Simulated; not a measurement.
# HNO₃: a spread of methods and bases, part 2 of 2

Gaussian basis; the settings change from run to run. The steps go on from the part before.

### 7 rPW86-PBE/def2-TZVPP

Options: a grid of angular degree 23, D3(BJ) dispersion, the search for lower states set to full.

Contents of in.yaml:

```yaml
crystal:
  periodic: [false, false, false]
  atoms:
    - {symbol: O, position_ang: [1.317858, -0.315824, 0.746459]}
    - {symbol: N, position_ang: [0.253096, -0.279661, 0.226215]}
    - {symbol: O, position_ang: [-0.596391, -1.123918, 0.141468]}
    - {symbol: O, position_ang: [-0.044118, 0.932984, -0.373944]}
    - {symbol: H, position_ang: [-0.930444, 0.786409, -0.740187]}
basis:
  gaussian: {orbitals: def2-TZVPP, final_grid: {core_spheres: 8, valence_spheres: 7, degree: 23}}
hamiltonian: {xc: {name: rPW86-PBE}, dispersion: d3bj}
scf: {lower_state_search: full}
```

Run with:

```
dft run in.yaml --threads 4 --pin off --events-out ev --progress --plain --max-ram 10444MiB
```

Output:

```text
Functional definition: rPW86-PBE
  name "rPW86-PBE"
  cite "Murray, Lee & Langreth, J. Chem. Theory Comput. 5, 2754 (2009) doi:10.1021/ct900365q"
  cite "Perdew, Burke & Ernzerhof, Phys. Rev. Lett. 77, 3865 (1996) doi:10.1103/PhysRevLett.77.3865"
  parent pbe
  exchange = rpw86_x
  correlation = pbe_c
667 factors; their error is unknown
mean field evaluation 1: about -7654.2896 eV, gradient 7.1e1 eV
mean field evaluation 2: about -7636.1895 eV, gradient 1.3e2 eV
mean field evaluation 4: about -7660.8705 eV, gradient 1.6e1 eV
mean field evaluation 8: about -7661.3139 eV, gradient 5.3e-2 eV
mean field evaluation 16: about -7654.2833 eV, gradient 7.1e1 eV
mean field -7661.30839598 eV, -281.5478905309 hartree, gradient 2.0e-5 eV, S^2 0.000000; 0 other end points of the search recorded, 0 dependent functions left out
reference -7661.30843929 eV, -281.5478921224 hartree; 16, 16 occupied and 122, 122 virtual orbitals, 667 factors
Total energy: -7661.36362799 eV, -281.5499202697 hartree
```

Run time: 0.45 s. Hardware: 4 threads of Arm Neoverse V1, shared host; peak memory 0.27 GiB.

### 8 B97M-V/cc-pVTZ

Set apart from the defaults: atoms shaken by 0.15 Å, a point charge of 0.50 e beside it.

Contents of in.yaml:

```yaml
crystal:
  periodic: [false, false, false]
  atoms:
    - {symbol: O, position_ang: [1.263064, -0.167703, 0.442593]}
    - {symbol: N, position_ang: [0.445538, 0.004912, 0.149951]}
    - {symbol: O, position_ang: [-0.448545, -0.986092, -0.085701]}
    - {symbol: O, position_ang: [-0.265003, 0.980482, -0.310347]}
    - {symbol: H, position_ang: [-0.670560, 0.693928, -0.860269]}
basis:
  gaussian: {orbitals: cc-pVTZ, point_charges: [{charge: 0.50, position_ang: [3.840, -0.130, 0.545]}]}
hamiltonian: {xc: {name: B97M-V}}
```

Launched as before.

Output:

```text
Functional definition: B97M-V
  name "B97M-V"
  cite "Mardirossian & Head-Gordon, J. Chem. Phys. 142, 074111 (2015) doi:10.1063/1.4907719"
  cite "Becke, J. Chem. Phys. 107, 8554 (1997) doi:10.1063/1.475007"
  cite "Vydrov & Van Voorhis, J. Chem. Phys. 133, 244103 (2010) doi:10.1063/1.3521275"
  # Of w^i u^j: cxij and so on, Table III.
  parameter cx00 = 1.000
  parameter cx01 = 1.308
  parameter cx02 = 1.901
  parameter cx10 = 0.416
  parameter cx11 = 3.070
  parameter css00 = 1.000
  parameter css02 = -1.855
  parameter css10 = -5.668
  parameter css32 = -20.497
  parameter css42 = -20.364
  parameter cos00 = 1.000
  parameter cos01 = 1.573
  parameter cos03 = -6.298
  parameter cos10 = 2.535
  parameter cos32 = -6.427
  parameter b = 6.0
  parameter c = 0.01
  gx(w, u) = cx00 + cx01*u + cx02*u^2 + (cx10 + cx11*u)*w
  gss(w, u) = css00 + css02*u^2 + css10*w + (css32*w^3 + css42*w^4)*u^2
  gos(w, u) = cos00 + cos01*u + cos03*u^3 + cos10*w + cos32*w^3*u^2
  exchange = spin_sum(e_x_unif_s*gx(b97_w, b97_u_x))
  correlation = spin_sum(e_c_pw_mod_same_spin*gss(b97_w, b97_u_same))
      + integral(e_c_pw_mod_opposite_spin*gos(b97_w_opposite, b97_u_opposite)) + vv10(b, c)
736 factors; their error is unknown
mean field evaluation 1: about -7625.3305 eV, gradient 7.0e1 eV
mean field evaluation 2: about -7599.5840 eV, gradient 1.3e2 eV
mean field evaluation 4: about -7632.2467 eV, gradient 7.5e0 eV
mean field evaluation 8: about -7632.3250 eV, gradient 4.9e-2 eV
mean field evaluation 16: about -7632.3029 eV, gradient 6.9e-5 eV
mean field -7632.30291539 eV, -280.4819587798 hartree, gradient 6.9e-5 eV, S^2 0.000000; 0 other end points of the search recorded, 0 dependent functions left out
reference -7632.30293995 eV, -280.4819596826 hartree; 16, 16 occupied and 118, 118 virtual orbitals, 736 factors
Total energy: -7632.30293995 eV, -280.4819596826 hartree
```

It took 1.9 s on 4 threads of Arm Neoverse V1, shared host; peak memory 0.27 GiB.

### 9 r2SCAN50/x2c-TZVPPall

Set apart from the defaults: density fitting with def2-universal-jkfit.

Contents of in.yaml:

```yaml
crystal:
  periodic: [false, false, false]
  atoms:
    - {symbol: O, position_ang: [1.317858, -0.315824, 0.746459]}
    - {symbol: N, position_ang: [0.253096, -0.279661, 0.226215]}
    - {symbol: O, position_ang: [-0.596391, -1.123918, 0.141468]}
    - {symbol: O, position_ang: [-0.044118, 0.932984, -0.373944]}
    - {symbol: H, position_ang: [-0.930444, 0.786409, -0.740187]}
basis:
  gaussian: {orbitals: x2c-TZVPPall, fitting: {mean_field: def2-universal-jkfit}}
hamiltonian: {xc: {name: r2SCAN50}}
output: {forces: true}
```

The command is unchanged.

Output:

```text
Functional definition: r2SCAN50
  name "r2SCAN50"
  cite "Bursch, Neugebauer, Ehlert & Grimme, J. Chem. Phys. 156, 134105 (2022) doi:10.1063/5.0086040"
  cite "Furness, Kaplan, Ning, Perdew & Sun, J. Phys. Chem. Lett. 11, 8208 (2020) doi:10.1021/acs.jpclett.0c02405"
  cite "Furness, Kaplan, Ning, Perdew & Sun, J. Phys. Chem. Lett. 11, 9248 (2020) doi:10.1021/acs.jpclett.0c03077"
  parent r2scan
  parameter a = 0.5
  parameter k0 = 0.174
  parameter k1 = 0.065
  parameter a1 = 4.9479
  exchange = (1 - a)*r2scan_x(k0 = k0, k1 = k1, a1 = a1) + a*exact_x
  correlation = r2scan_c
326 factors; integrals over basis functions are off by at most 9.2e-1 eV
mean field evaluation 1: about -7640.6168 eV, gradient 5.6e1 eV
mean field evaluation 2: about -7638.1143 eV, gradient 7.2e1 eV
mean field evaluation 4: about -7645.2887 eV, gradient 2.9e0 eV
mean field evaluation 8: about -7645.3022 eV, gradient 1.7e-1 eV
mean field -7645.30229628 eV, -280.9596772162 hartree, gradient 3.1e-5 eV, S^2 0.000000; 0 other end points of the search recorded, 0 dependent functions left out
the calculation of the forces begins
reference -7645.30229935 eV, -280.9596773291 hartree; 16, 16 occupied and 122, 122 virtual orbitals, 326 factors
Total energy: -7645.30229935 eV, -280.9596773291 hartree
Relativity: scalar
Atom 0 at     1.317858    -0.315824     0.746459 Å, force    -1.544816     0.019835    -0.742462 eV/Å
Atom 1 at     0.253096    -0.279661     0.226215 Å, force     0.110878     0.018404     0.045844 eV/Å
Atom 2 at    -0.596391    -1.123918     0.141468 Å, force     1.156038     1.150195     0.114822 eV/Å
Atom 3 at    -0.044118     0.932984    -0.373944 Å, force    -0.395288    -1.277641     0.295236 eV/Å
Atom 4 at    -0.930444     0.786409    -0.740187 Å, force     0.673188     0.089206     0.286560 eV/Å
Dipole moment:    -0.368603     0.252738    -0.270987 e Å
```

Wall time 1.4 s (4 threads of Arm Neoverse V1, shared host); peak memory 0.27 GiB.

Largest force 1.714 eV/Å, dipole 2.51 D.

### 10 B2PLYP/def2-TZVP

This run has charge +1, multiplicity 2, atoms shaken by 0.08 Å.

Contents of in.yaml:

```yaml
crystal:
  periodic: [false, false, false]
  atoms:
    - {symbol: O, position_ang: [1.362141, -0.298036, 0.744813]}
    - {symbol: N, position_ang: [0.405292, -0.176253, 0.339558]}
    - {symbol: O, position_ang: [-0.474219, -1.126406, 0.129197]}
    - {symbol: O, position_ang: [-0.050879, 1.008262, -0.334887]}
    - {symbol: H, position_ang: [-1.088887, 0.641783, -0.756965]}
basis:
  gaussian: {orbitals: def2-TZVP}
total_charge: 1
magnetization: {spin_polarized: true, initial_magnetization: 1}
hamiltonian: {xc: {name: B2PLYP}}
output: {forces: true}
```

The command is unchanged.

Output:

```text
Functional definition: B2PLYP
  name "B2PLYP"
  cite "Grimme, J. Chem. Phys. 124, 034108 (2006) doi:10.1063/1.2148954"
  cite "Becke, Phys. Rev. A 38, 3098 (1988) doi:10.1103/PhysRevA.38.3098"
  cite "Lee, Yang & Parr, Phys. Rev. B 37, 785 (1988) doi:10.1103/PhysRevB.37.785"
  parameter a = 0.53
  parameter c = 0.27
  exchange = (1 - a)*b88_x + a*exact_x
  correlation = (1 - c)*lyp_c + c*(mp2_os + mp2_ss)
877 factors; integrals over basis functions are off by at most 7.6e-4 eV
mean field evaluation 1: about -7615.4108 eV, gradient 3.9e1 eV
mean field evaluation 2: about -7615.6446 eV, gradient 3.9e1 eV
mean field evaluation 4: about -7620.2247 eV, gradient 8.6e0 eV
mean field evaluation 8: about -7620.5541 eV, gradient 4.9e-1 eV
mean field evaluation 16: about -7620.5661 eV, gradient 2.5e-2 eV
mean field evaluation 32: about -7620.5664 eV, gradient 2.7e-4 eV
mean field -7620.56635643 eV, -280.0506481933 hartree, gradient 9.4e-6 eV, S^2 0.758539; 2 other end points of the search recorded, 0 dependent functions left out
4 core orbitals not correlated: weight in the atoms' cores, before any rotation towards them, 1.000 or more for the frozen orbitals, at most 0.000 for the correlated occupied ones
reference -7620.56645118 eV, -280.0506516754 hartree; 12, 11 occupied and 114, 115 virtual orbitals, 877 factors
second order -28.80220442 eV of doubles, -0.00000000 eV of singles
the calculation of the forces begins
Total energy: -7628.34304637 eV, -280.3364362776 hartree
Atom 0 at     1.362141    -0.298036     0.744813 Å, force    13.043559    -1.258854     6.325556 eV/Å
Atom 1 at     0.405292    -0.176253     0.339558 Å, force   -12.026976     3.165195    -7.563359 eV/Å
Atom 2 at    -0.474219    -1.126406     0.129197 Å, force    -0.989357    -0.428788     0.172450 eV/Å
Atom 3 at    -0.050879     1.008262    -0.334887 Å, force    -3.703153    -3.283368    -0.335424 eV/Å
Atom 4 at    -1.088887     0.641783    -0.756965 Å, force     3.675927     1.805815     1.400778 eV/Å
Dipole moment:    -0.414019    -0.026112    -0.179204 e Å
```

It took 7 s on 4 threads of Arm Neoverse V1, shared host; peak memory 0.46 GiB.

Largest force 14.556 eV/Å, ⟨S²⟩ 0.759.

### 11 All runs side by side

| level | charge | multiplicity | geometry | functions | energy (eV) | time |
| --- | --- | --- | --- | --- | --- | --- |
| wB97X/def2-TZVP | 0 | 1 | relaxed | 130 | -7644.863 | 1.9 s |
| wB97M-V/def2-SVPD | 0 | 1 | relaxed | 97 | -7636.100 | 1.3 s |
| r2SCAN/def2-mTZVPP | 0 | 1 | relaxed | 101 | -7643.111 | 0.85 s |
| SPW92/def2-SVP | -1 | 2 | relaxed | 61 | -7586.169 | 0.85 s |
| r2SCANh/def2-mTZVP | 0 | 1 | relaxed | 94 | -7642.240 | 1.6 s |
| rPW86-PBE/def2-TZVPP | 0 | 1 | relaxed | 138 | -7661.364 | 0.45 s |
| B97M-V/cc-pVTZ | 0 | 1 | shaken, point charge | 134 | -7632.303 | 1.9 s |
| r2SCAN50/x2c-TZVPPall | 0 | 1 | relaxed | 138 | -7645.302 | 1.4 s |
| B2PLYP/def2-TZVP | 1 | 2 | shaken | 130 | -7628.343 | 7 s |

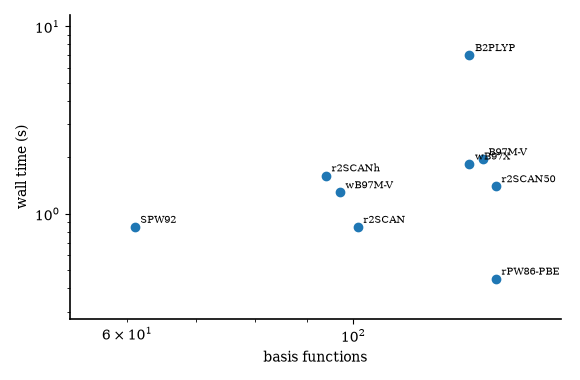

Wall time against the number of basis functions (shared host).

### 12 Results

What follows sums up all 2 parts.

```
                                         quantity                         value
                                             runs                             9
                                         quickest  rPW86-PBE/def2-TZVPP, 0.45 s
                                          slowest         B2PLYP/def2-TZVP, 7 s
spread of total energies, same state and geometry                       25.3 eV
                  dipole, same state and geometry                2.33 to 2.51 D
```

**Reading.** B2PLYP/def2-TZVP took 16 times as long as rPW86-PBE/def2-TZVPP. The jobs differ in tasks and options as well as level. The totals spread over 25 eV; they can't be compared across methods or bases. At the PBE0-D4/def2-TZVP geometry and in the same state, runs without warnings or point charges leave forces up to 1.71 eV/Å (r2SCAN50/x2c-TZVPPall). At that geometry and state the dipole changes by 8 % between the lowest and highest value.
